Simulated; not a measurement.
## V_C (−2) in a 54-atom cell of SiC (F-43m)

Aim: the structure, spin and electronic states of V_C in SiC (F-43m) with charge −2. The model is a cell of 54 host atoms with 1 C taken out.

Calculated with an electronic-structure code; plane-wave PAW DFT, r2SCAN; relaxation and single points of a defect supercell at fixed charge in a uniform background.

## (1) The structure

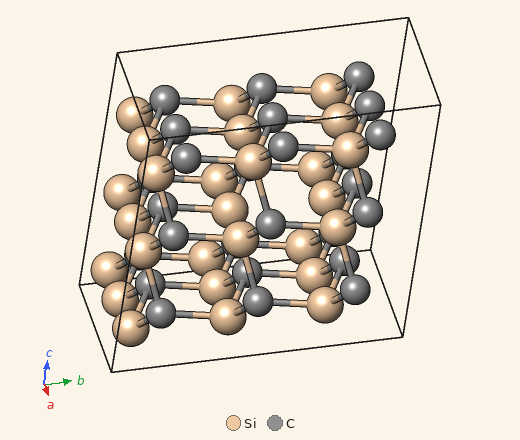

The cell as given, slightly off an axis (silicon light orange, carbon grey).

The cell holds 53 atoms: 27 Si and 26 C. Its edges and angles: a = 8.964 Å, b = 8.964 Å, c = 8.964 Å, α = 60.0°, β = 60.0°, γ = 60.0°. It derives from SiC (space group F-43m). Nearest the centre at fractional (0.417, 0.417, 0.417): Si44 at 1.83 Å, Si32 at 1.83 Å, Si28 at 1.83 Å, Si27 at 1.83 Å, C26 at 2.99 Å, C24 at 2.99 Å, C22 at 2.99 Å, C31 at 2.99 Å. The cell carries charge −2.

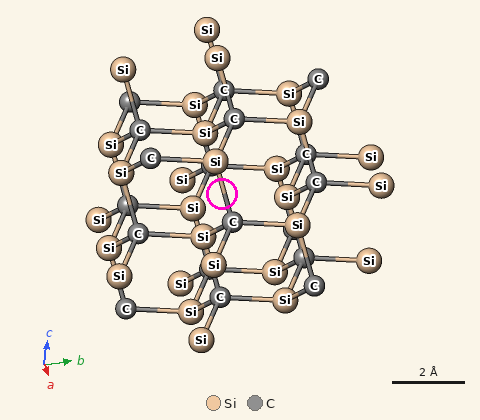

The atoms within 5 Å of the centre. A ring marks the centre wherever it is empty.

The host's dielectric constants go in as inputs: 7.06 for the electrons alone, 10.43 with the ions, computed on the host (DFPT, PBEsol, on the r2SCAN cell), and a cell off the functional's own equilibrium shifts the ionic part.

The relaxed host is scaled by −3.0 % along all axes; the dielectric constants are those of the unstrained host.

The cell's shortest repeat is 9.0 Å.

## (2) Relaxation, r2SCAN

Random displacements of about 0.05 Å break the site symmetry at the start, so that the relaxation can reach a distorted minimum if there is one. Forces are taken on a 2×2×2 shifted mesh. The cell holds 2 electrons more than the neutral one, with a uniform background that keeps it neutral on the whole.

Input file qm2.relax/input.yaml:

```yaml
crystal:
  lattice:
    - [0.0, 6.33884207, 6.33884207]
    - [6.33884207, 0.0, 6.33884207]
    - [6.33884207, 6.33884207, 0.0]
  atoms:
    - { symbol: Si, position: [0.0, 0.0, 0.0] }
    - { symbol: C, position: [0.08333333, 0.08333333, 0.08333333] }
    - { symbol: Si, position: [0.0, 0.0, 0.33333333] }
    - { symbol: C, position: [0.08333333, 0.08333333, 0.41666667] }
    - { symbol: Si, position: [0.0, 0.0, 0.66666667] }
    - { symbol: C, position: [0.08333333, 0.08333333, 0.75] }
    - { symbol: Si, position: [0.0, 0.33333333, 0.0] }
    - { symbol: C, position: [0.08333333, 0.41666667, 0.08333333] }
    - { symbol: Si, position: [0.0, 0.33333333, 0.33333333] }
    - { symbol: C, position: [0.08333333, 0.41666667, 0.41666667] }
    - { symbol: Si, position: [0.0, 0.33333333, 0.66666667] }
    - { symbol: C, position: [0.08333333, 0.41666667, 0.75] }
    - { symbol: Si, position: [0.0, 0.66666667, 0.0] }
    - { symbol: C, position: [0.08333333, 0.75, 0.08333333] }
    - { symbol: Si, position: [0.0, 0.66666667, 0.33333333] }
    - { symbol: C, position: [0.08333333, 0.75, 0.41666667] }
    - { symbol: Si, position: [0.0, 0.66666667, 0.66666667] }
    - { symbol: C, position: [0.08333333, 0.75, 0.75] }
    - { symbol: Si, position: [0.33333333, 0.0, 0.0] }
    - { symbol: C, position: [0.41666667, 0.08333333, 0.08333333] }
    - { symbol: Si, position: [0.33333333, 0.0, 0.33333333] }
    - { symbol: C, position: [0.41666667, 0.08333333, 0.41666667] }
    - { symbol: Si, position: [0.33333333, 0.0, 0.66666667] }
    - { symbol: C, position: [0.41666667, 0.08333333, 0.75] }
    - { symbol: Si, position: [0.33333333, 0.33333333, 0.0] }
    - { symbol: C, position: [0.41666667, 0.41666667, 0.08333333] }
    - { symbol: Si, position: [0.33333333, 0.33333333, 0.33333333] }
    - { symbol: Si, position: [0.33333333, 0.33333333, 0.66666667] }
    - { symbol: C, position: [0.41666667, 0.41666667, 0.75] }
    - { symbol: Si, position: [0.33333333, 0.66666667, 0.0] }
    - { symbol: C, position: [0.41666667, 0.75, 0.08333333] }
    - { symbol: Si, position: [0.33333333, 0.66666667, 0.33333333] }
    - { symbol: C, position: [0.41666667, 0.75, 0.41666667] }
    - { symbol: Si, position: [0.33333333, 0.66666667, 0.66666667] }
    - { symbol: C, position: [0.41666667, 0.75, 0.75] }
    - { symbol: Si, position: [0.66666667, 0.0, 0.0] }
    - { symbol: C, position: [0.75, 0.08333333, 0.08333333] }
    - { symbol: Si, position: [0.66666667, 0.0, 0.33333333] }
    - { symbol: C, position: [0.75, 0.08333333, 0.41666667] }
    - { symbol: Si, position: [0.66666667, 0.0, 0.66666667] }
    - { symbol: C, position: [0.75, 0.08333333, 0.75] }
    - { symbol: Si, position: [0.66666667, 0.33333333, 0.0] }
    - { symbol: C, position: [0.75, 0.41666667, 0.08333333] }
    - { symbol: Si, position: [0.66666667, 0.33333333, 0.33333333] }
    - { symbol: C, position: [0.75, 0.41666667, 0.41666667] }
    - { symbol: Si, position: [0.66666667, 0.33333333, 0.66666667] }
    - { symbol: C, position: [0.75, 0.41666667, 0.75] }
    - { symbol: Si, position: [0.66666667, 0.66666667, 0.0] }
    - { symbol: C, position: [0.75, 0.75, 0.08333333] }
    - { symbol: Si, position: [0.66666667, 0.66666667, 0.33333333] }
    - { symbol: C, position: [0.75, 0.75, 0.41666667] }
    - { symbol: Si, position: [0.66666667, 0.66666667, 0.66666667] }
    - { symbol: C, position: [0.75, 0.75, 0.75] }
  host:
    repeats: [3, 3, 3]
    atoms:
      - { symbol: Si, position: [0.0, 0.0, 0.0] }
      - { symbol: C, position: [0.25, 0.25, 0.25] }
total_charge: -2
basis:
  ecutwfc: 500
  xc_grid: 2
hamiltonian:
  xc: r2scan
  pseudopotentials: { kind: paw, paw: { folder: soft_1 } }
kpoints:
  mp_grid: { grid: [2, 2, 2], shift: [0.5, 0.5, 0.5] }
scf:
  occupations: { method: fixed }
  max_iter: 60
output:
  forces: true
  charged_corrections:
    epsilon: 7.06
    static_epsilon: 10.43
    defect_position: [0.416667, 0.416667, 0.416667]
relax:
  f_tol: 0.02
  max_steps: 80
  random_displacement: { amplitude: 0.05, seed: 107 }
checkpoint:
  write: "../qm2.relax.run"
  compress: false
  write_wavefunctions: true
  write_every: 100000
```

Started as:

```
dft run input.yaml --threads 4 --pin off --max-ram 7536MiB --backend cpu --events-out ev --progress --plain --runs-dir out
```

Numbers of over 12 decimals in the logs are rounded to 6 here.

What it wrote:

```text
[... repeated set-up lines and file paths are left out, and long positions are rounded to six places ...]
Engine: dft, x86_64-unknown-linux-gnu
Pseudopotentials: kind: paw
Pseudopotential: Si, paw, valence charge 4, recommended cutoff 500 eV (meta_gga), soft_1/Si.paw
Pseudopotential: C, paw, valence charge 4, recommended cutoff 500 eV (meta_gga), soft_1/C.paw
Functional definition: r2SCAN
  parameter k0 = 0.174
  parameter k1 = 0.065
  parameter a1 = 4.9479
  exchange = r2scan_x(k0 = k0, k1 = k1, a1 = a1)
  correlation = r2scan_c
Crystal: 53 atoms, lattice volume = 509.401 Å³
Basis set: ecut = 500 eV, 12939 PW (Γ), exchange–correlation on 144×144×144 points (8 copies of the dense FFT grid, shifted against one another)
Bands: 160, of which v1, the nominal top of the filled ones, is band 107 counted from 1 (106 counted from 0)
Symmetry: 1 space group operations
k-points: 4 of 8 (time reversal used)
Non-local potential: Si, projectors of the file, l = 0: 2, l = 1: 2, l = 2: 1
Non-local potential: C, projectors of the file, l = 0: 2, l = 1: 2, l = 2: 1
PAW form: soft (Blöchl's): semilocal exchange-correlation on the pseudo side does not see the compensation charge
PAW frozen core: Si, regenerated for the run's functional (the file was generated under x = pbe(κ = 0.804, μ = 0.219515), c = pbe(β = 0.066725))
PAW frozen core: C, regenerated for the run's functional (the file was generated under x = pbe(κ = 0.804, μ = 0.219515), c = pbe(β = 0.066725))
PAW one-centre angular grid: Si, 302 points (default); XC on 160 Gauss nodes
PAW one-centre angular grid: C, 302 points (default); XC on 219 of its mesh's 2255 points in the sphere
Initial density: superposition of atomic densities (chi_scale 0.1, normalization cell, long waves kept (reshape's long-wave potential 0.09 eV rms))
Initial wavefunctions: pseudopotential atomic-orbital guess
Functional: x = r2scan, c = r2scan; τ floored in thin density (d = 2e-4 eV/Å³)
SCF iter   1: F=—  HF=-23808.257408 eV  |F-HF|=—  |Δ(HF+E_count)|=         —  Δρ=1.43e-1  dr2=1.21e2  dr2_τ=1.61e1  ethr=3.10e-3  ⟨swp⟩=5.0  Hψ=2251  notcnv=0  defer=202
preconditioner: auto → Resta (q_TF=auto, 2.361 Å⁻¹)  ε∞=3.9  [insulator: Δε(μ)=0.078 eV  Ē_g=14.241 eV  n_scr=112 (ndim 8)  ℏωp=24.1 eV  f_vac=0.000  ε∞_Penn≈3.9]
SCF iter   2: F=—  HF=-23778.170569 eV  |F-HF|=—  |Δ(HF+E_count)|=    3.01e1  Δρ=5.27e-2  dr2=1.32e1  dr2_τ=1.33e0  ethr=3.10e-3  ⟨swp⟩=3.2  Hψ=1404  notcnv=0  defer=203
SCF iter   3: F=—  HF=-23778.262718 eV  |F-HF|=—  |Δ(HF+E_count)|=   9.21e-2  Δρ=1.85e-2  dr2=1.11e0  dr2_τ=4.21e-2  ethr=3.10e-3  ⟨swp⟩=3.0  Hψ=1038  notcnv=0  defer=202
SCF iter   4: F=—  HF=-23778.521013 eV  |F-HF|=—  |Δ(HF+E_count)|=   2.58e-1  Δρ=2.02e-3  dr2=3.83e-2  dr2_τ=1.94e-3  ethr=5.18e-4  ⟨swp⟩=3.0  Hψ=890  notcnv=0  defer=203
SCF iter   5: F=—  HF=-23778.519083 eV  |F-HF|=—  |Δ(HF+E_count)|=   1.93e-3  Δρ=8.59e-4  dr2=1.36e-2  dr2_τ=2.19e-4  ethr=1.79e-5  ⟨swp⟩=3.2  Hψ=739  notcnv=0  defer=204
SCF iter   6: F=—  HF=-23778.518042 eV  |F-HF|=—  |Δ(HF+E_count)|=   1.04e-3  Δρ=2.78e-4  dr2=6.05e-4  dr2_τ=1.61e-5  ethr=6.36e-6  ⟨swp⟩=3.2  Hψ=669  notcnv=0  defer=204
SCF iter   7: F=—  HF=-23778.518415 eV  |F-HF|=—  |Δ(HF+E_count)|=   3.73e-4  Δρ=8.93e-5  dr2=8.68e-5  dr2_τ=2.92e-6  ethr=2.82e-7  ⟨swp⟩=2.5  Hψ=979  notcnv=0  defer=204
SCF iter   8: F=-23778.518418 eV  HF=-23778.518419 eV  |F-HF|=1.14e-6  |Δ(HF+E_count)|=   3.98e-6  Δρ=2.47e-5  dr2=4.22e-6  dr2_τ=1.15e-7  ethr=4.67e-9  ⟨swp⟩=4.0  Hψ=2433  notcnv=0
SCF 1 converged in 8 iterations: F = -23778.518418 eV  dr2 = 4.22e-6
  greatest PAW one-centre occupation: 0.684 electrons in one spin orbital (limit 2), on the C atom at site 38 (counted from 0), in its partial waves of l = 0
relax step   1: F+E_penalty+E_count = -23778.51841788 eV  Δ(F+E_penalty+E_count) = +0.000e0 eV  max|allowed force component| = 2.215e0 eV/Å  Δτ_max = 0.0000 Å  (8 SCF iters, dr2 threshold 1.00e-5 eV, accepted)
[... the SCF cycles and remarks between the steps are left out from here to the last step ...]
relax step   2: F+E_penalty+E_count = -23780.11455001 eV  Δ(F+E_penalty+E_count) = -1.596e0 eV  max|allowed force component| = 1.279e0 eV/Å  Δτ_max = 0.0713 Å  (6 SCF iters, dr2 threshold 1.00e-4 eV, accepted)
relax step   3: F+E_penalty+E_count = -23780.83596123 eV  Δ(F+E_penalty+E_count) = -7.214e-1 eV  max|allowed force component| = 4.702e-1 eV/Å  Δτ_max = 0.1023 Å  (6 SCF iters, dr2 threshold 1.00e-4 eV, accepted)
relax step   4: F+E_penalty+E_count = -23780.85874292 eV  Δ(F+E_penalty+E_count) = -2.278e-2 eV  max|allowed force component| = 6.820e-1 eV/Å  Δτ_max = 0.0540 Å  (7 SCF iters, dr2 threshold 2.99e-5 eV, accepted)
relax step   5: F+E_penalty+E_count = -23780.21949676 eV  Δ(F+E_penalty+E_count) = +6.392e-1 eV  max|allowed force component| = 1.885e0 eV/Å  Δτ_max = 0.1995 Å  (6 SCF iters, dr2 threshold 6.29e-5 eV, rejected (line search))
relax step   6: F+E_penalty+E_count = -23780.82977082 eV  Δ(F+E_penalty+E_count) = +2.897e-2 eV  max|allowed force component| = 7.999e-1 eV/Å  Δτ_max = 0.0975 Å  (8 SCF iters, rejected (line search))
relax step   7: F+E_penalty+E_count = -23780.95354906 eV  Δ(F+E_penalty+E_count) = -9.481e-2 eV  max|allowed force component| = 3.244e-1 eV/Å  Δτ_max = 0.0477 Å  (7 SCF iters, accepted)
relax step   8: F+E_penalty+E_count = -23780.92541993 eV  Δ(F+E_penalty+E_count) = +2.813e-2 eV  max|allowed force component| = 4.990e-1 eV/Å  Δτ_max = 0.0915 Å  (5 SCF iters, dr2 threshold 2.38e-5 eV, rejected (line search))
relax step   9: F+E_penalty+E_count = -23780.98028167 eV  Δ(F+E_penalty+E_count) = -2.673e-2 eV  max|allowed force component| = 1.309e-1 eV/Å  Δτ_max = 0.0324 Å  (7 SCF iters, accepted)
relax step  10: F+E_penalty+E_count = -23780.98461303 eV  Δ(F+E_penalty+E_count) = -4.331e-3 eV  max|allowed force component| = 1.239e-1 eV/Å  Δτ_max = 0.0289 Å  (5 SCF iters, dr2 threshold 2.79e-6 eV, accepted)
relax step  11: F+E_penalty+E_count = -23780.95776910 eV  Δ(F+E_penalty+E_count) = +2.684e-2 eV  max|allowed force component| = 3.322e-1 eV/Å  Δτ_max = 0.0750 Å  (6 SCF iters, dr2 threshold 2.50e-6 eV, rejected (line search))
relax step  12: F+E_penalty+E_count = -23780.98973184 eV  Δ(F+E_penalty+E_count) = -5.119e-3 eV  max|allowed force component| = 6.277e-2 eV/Å  Δτ_max = 0.0254 Å  (7 SCF iters, accepted)
relax step  13: F+E_penalty+E_count = -23780.99315983 eV  Δ(F+E_penalty+E_count) = -3.428e-3 eV  max|allowed force component| = 9.326e-2 eV/Å  Δτ_max = 0.0375 Å  (6 SCF iters, dr2 threshold 1.01e-6 eV, accepted)
[...]
relax step  17: F+E_penalty+E_count = -23780.99984004 eV  Δ(F+E_penalty+E_count) = -4.510e-4 eV  max|allowed force component| = 2.998e-2 eV/Å  Δτ_max = 0.0073 Å  (5 SCF iters, accepted)
relax step  18: F+E_penalty+E_count = -23781.00162135 eV  Δ(F+E_penalty+E_count) = -1.781e-3 eV  max|allowed force component| = 7.002e-2 eV/Å  Δτ_max = 0.0284 Å  (6 SCF iters, accepted)
relax step  19: F+E_penalty+E_count = -23781.00634351 eV  Δ(F+E_penalty+E_count) = -4.722e-3 eV  max|allowed force component| = 1.094e-1 eV/Å  Δτ_max = 0.0366 Å  (5 SCF iters, dr2 threshold 4.90e-6 eV, accepted)
relax step  20: F+E_penalty+E_count = -23781.02262803 eV  Δ(F+E_penalty+E_count) = -1.628e-2 eV  max|allowed force component| = 3.338e-1 eV/Å  Δτ_max = 0.0743 Å  (5 SCF iters, dr2 threshold 1.20e-5 eV, accepted)
relax step  21: F+E_penalty+E_count = -23780.89341143 eV  Δ(F+E_penalty+E_count) = +1.292e-1 eV  max|allowed force component| = 1.344e0 eV/Å  Δτ_max = 0.1958 Å  (6 SCF iters, dr2 threshold 1.00e-4 eV, rejected (line search))
relax step  22: F+E_penalty+E_count = -23781.06586021 eV  Δ(F+E_penalty+E_count) = -4.323e-2 eV  max|allowed force component| = 5.534e-1 eV/Å  Δτ_max = 0.0951 Å  (7 SCF iters, accepted)
relax step  23: F+E_penalty+E_count = -23781.12428542 eV  Δ(F+E_penalty+E_count) = -5.843e-2 eV  max|allowed force component| = 2.830e-1 eV/Å  Δτ_max = 0.1000 Å  (5 SCF iters, dr2 threshold 1.00e-4 eV, accepted)
relax step  24: F+E_penalty+E_count = -23781.14529980 eV  Δ(F+E_penalty+E_count) = -2.101e-2 eV  max|allowed force component| = 6.398e-2 eV/Å  Δτ_max = 0.0248 Å  (4 SCF iters, dr2 threshold 2.10e-5 eV, accepted)
relax step  25: F+E_penalty+E_count = -23781.14627107 eV  Δ(F+E_penalty+E_count) = -9.713e-4 eV  max|allowed force component| = 4.078e-2 eV/Å  Δτ_max = 0.0050 Å  (5 SCF iters, accepted)
SCF iter   1: F=—  HF=-23781.146214 eV  |F-HF|=—  |Δ(HF+E_count)|=         —  Δρ=2.14e-4  dr2=3.03e-4  dr2_τ=2.39e-4  ethr=1.65e-6  ⟨swp⟩=5.0  Hψ=1205  notcnv=0  defer=204
SCF iter   2: F=—  HF=-23781.146169 eV  |F-HF|=—  |Δ(HF+E_count)|=   4.42e-5  Δρ=1.13e-4  dr2=6.90e-5  dr2_τ=3.78e-7  ethr=1.41e-7  ⟨swp⟩=2.2  Hψ=850  notcnv=0  defer=204
SCF iter   3: F=—  HF=-23781.146426 eV  |F-HF|=—  |Δ(HF+E_count)|=   2.56e-4  Δρ=1.81e-5  dr2=1.07e-6  dr2_τ=1.46e-7  ethr=3.23e-8  ⟨swp⟩=2.0  Hψ=803  notcnv=0  defer=191
SCF iter   4: F=—  HF=-23781.146426 eV  |F-HF|=—  |Δ(HF+E_count)|=   3.25e-7  Δρ=6.30e-6  dr2=1.25e-7  dr2_τ=6.05e-9  ethr=4.67e-11  ⟨swp⟩=5.8  Hψ=2332  notcnv=0
SCF iter   5: F=-23781.146426 eV  HF=-23781.146426 eV  |F-HF|=3.35e-9  |Δ(HF+E_count)|=   6.93e-8  Δρ=1.16e-6  dr2=8.18e-9  dr2_τ=1.21e-9  ethr=4.67e-11  ⟨swp⟩=4.0  Hψ=1836  notcnv=0
SCF 26 converged in 5 iterations: F = -23781.146426 eV  dr2 = 8.18e-9
relax step  26: F+E_penalty+E_count = -23781.14642621 eV  Δ(F+E_penalty+E_count) = -1.551e-4 eV  max|allowed force component| = 1.392e-2 eV/Å  Δτ_max = 0.0029 Å  (5 SCF iters, accepted)
NSCF: frozen V_eff on 4 k-points
the band table was solved once a step of the walk had ended and its energy, with any forces and stress, was formed, with the checks that follow a solve (3764 applications of the Hamiltonian). They found nothing against the state; [...]
iter 1 solved again at ethr=3.86e-12 eV; its pass at ethr=3.10e-3 eV (dr2=8.25e-9 eV) is discarded
SCF iter   1: F=—  HF=-23781.146426 eV  |F-HF|=—  |Δ(HF+E_count)|=         —  Δρ=1.16e-6  dr2=8.21e-9  dr2_τ=1.22e-9  ethr=3.86e-12  ⟨swp⟩=1.8  Hψ=2090  notcnv=0
SCF iter   2: F=-23781.146426 eV  HF=-23781.146426 eV  |F-HF|=5.64e-10  |Δ(HF+E_count)|=  4.07e-10  Δρ=4.85e-7  dr2=1.02e-9  dr2_τ=9.06e-11  ethr=3.84e-12  ⟨swp⟩=3.0  Hψ=1443  notcnv=0
SCF 27 converged in 2 iterations: F = -23781.146426 eV  dr2 = 1.02e-9
NSCF: frozen V_eff on 4 k-points
the band table was solved once a step of the walk had ended and its energy, with any forces and stress, was formed, with the checks that follow a solve (2427 applications of the Hamiltonian). They found nothing against the state; [...]
SCF converged after 2 iterations
Free energy (F): -23781.146426 eV
Harris-Foulkes:  -23781.146426 eV  (|F-HF|=5.64e-10)
Internal energy: -23781.146426 eV  (E = F + TS)
E sigma→0 (E₀):  -23781.146426 eV
Fermi energy:    12.426668 eV
--- Per-component energies (eV) ---
  E_band       = 876.452165
  E_kinetic    = 3681.746637
  E_local      = -2378.583548  (includes V_loc(G=0)·N_el)
  E_nonlocal   = 1199.561109
  E_hartree    = 843.403042
  E_xc         = -2754.657928
  E_vxc        = -3203.955241  (∫ρ·V_xc dr)
  E_paw        = -16648.110687  (= ΣΔE_a)
  E_vpaw       = -257.681436  (= ΣTr[D̂ρ^β])
  E_aug_tail   = 0.000380  (compensation charges beyond the density's cutoff)
  E_vtau       = 148.558194  (kinetic-family band-sum trace: ∫τ·v_τ [+ j·A + Jᵃ·Aᵃ] dr)
  E_ewald      = -7721.797616
  E_core_change = -2.707815  (= ΣΔE_core)
  E_smearing   = -0.000000  (= −TS)
  E_closure    = 0.000000  (closes the sum)
  E_deformation_potential = -39.135717  (in the stress; not in F)
  Σ components = -23781.146426   (vs F -23781.146426, Δ=0.00e0)
--- Forces (eV/Å), atoms counted from 1 ---
  atom   1  Si     0.00206852    -0.00073658     0.00058100
  atom   2  C     -0.00311690     0.00022371    -0.00512877
  [... 13 atoms left out ...]
  atom  16  C     -0.00012016     0.00285839     0.00198320
  [... 7 atoms left out ...]
  atom  24  C     -0.00685633    -0.00281022     0.00131696
  [... 2 atoms left out ...]
  atom  27  Si     0.00925336    -0.00670427     0.00695668
  atom  28  Si    -0.00202836     0.00319467     0.00509028
  atom  29  C     -0.00093143    -0.00371675     0.00517844
  [... 1 atom left out ...]
  atom  31  C      0.00273646    -0.00571821     0.00373781
  atom  32  Si    -0.00658296    -0.00156228    -0.01093835
  atom  33  C     -0.00238227     0.00217542    -0.00282886
  [... 10 atoms left out ...]
  atom  44  Si     0.00348676     0.00073896    -0.00358473
  atom  45  C     -0.00464276     0.00462745    -0.00443062
  [... 8 atoms left out ...]
  max |Σ_I F_I| component: 3.31e-3 eV/Å
--- Charged-cell corrections in eV (Makov–Payne, q = -2.000 e, ε = 10.430) ---
  F (periodic)     = -23781.146426  (uncorrected; the corrections below are reported, never added to it)
  E_corr1          = +0.998582  (monopole, q²α_M/2εL)
  F Makov-Payne    = -23780.147844  (F + E_corr1; no measured alignment; for a localised charge, not one spread in a band: unchecked)
  no potential alignment in this run, which stands beside a crystal: run the host's input off dft write-host-input, and read the two finished runs by dft place-levels (neither reads a slab, a wire or a sheet, whose cell leaves a vacuum)
--- Band table (eV) ---
  k-point 0: bands = ["-6.3573", "-5.1752", "-4.4694", "-4.4613", [... 152 left out ...] "19.4701", "19.5343", "19.7159", "19.8957"]
  k-point 1: bands = ["-5.9637", "-5.5821", "-5.1832", "-4.8274", [... 152 left out ...] "19.6095", "19.6792", "19.7492", "19.8171"]
  [... further k-points left out ...]
--- Relaxed structure (26 steps of the walk, 21 accepted, 0 SCFs on fresh bases) ---
  F+E_penalty+E_count = -23781.14642621 eV   max|allowed force component| = 1.392e-2 eV/Å
  atoms:
    - { symbol: Si, position: [-0.000180, 0.000316, -0.000787] }
    - { symbol: C, position: [0.084164, 0.084701, 0.080092] }
    [... 13 atoms left out ...]
    - { symbol: C, position: [0.076557, 0.755398, 0.417183] }
    [... 7 atoms left out ...]
    - { symbol: C, position: [0.417478, 0.088447, 0.742599] }
    [... 2 atoms left out ...]
    - { symbol: Si, position: [0.328413, 0.328746, 0.354471] }
    - { symbol: Si, position: [0.357796, 0.358428, 0.592662] }
    - { symbol: C, position: [0.417225, 0.417736, 0.742485] }
    [... 1 atom left out ...]
    - { symbol: C, position: [0.412919, 0.745739, 0.093759] }
    - { symbol: Si, position: [0.326665, 0.654911, 0.355656] }
    - { symbol: C, position: [0.416187, 0.755020, 0.417050] }
    [... 10 atoms left out ...]
    - { symbol: Si, position: [0.654321, 0.327198, 0.355564] }
    - { symbol: C, position: [0.754431, 0.416739, 0.417008] }
    [... 8 atoms left out ...]
```

The job ended after 2.9 min (4 threads of Intel Xeon 6975P-C (Granite Rapids), shared host; peak memory 2.6 GiB).

(Continued in part 2 of 2.)

[Logs are printed without paths, hosts, clocks, repeated set-up lines and the standing remarks that a program may print on its own settings, such as how far it seeks lower states.]

[Hosts, paths, dates, database ids (printed as entryN), source tags and the programs' standing remarks are cut or masked in the printed files.]

[A defect's name tells the site on which it was built; relaxed atoms can leave that site.]

[For some hosts the program warned that the k-mesh of the response run may be too coarse for force constants and the static dielectric constant; such warnings are not shown here.]
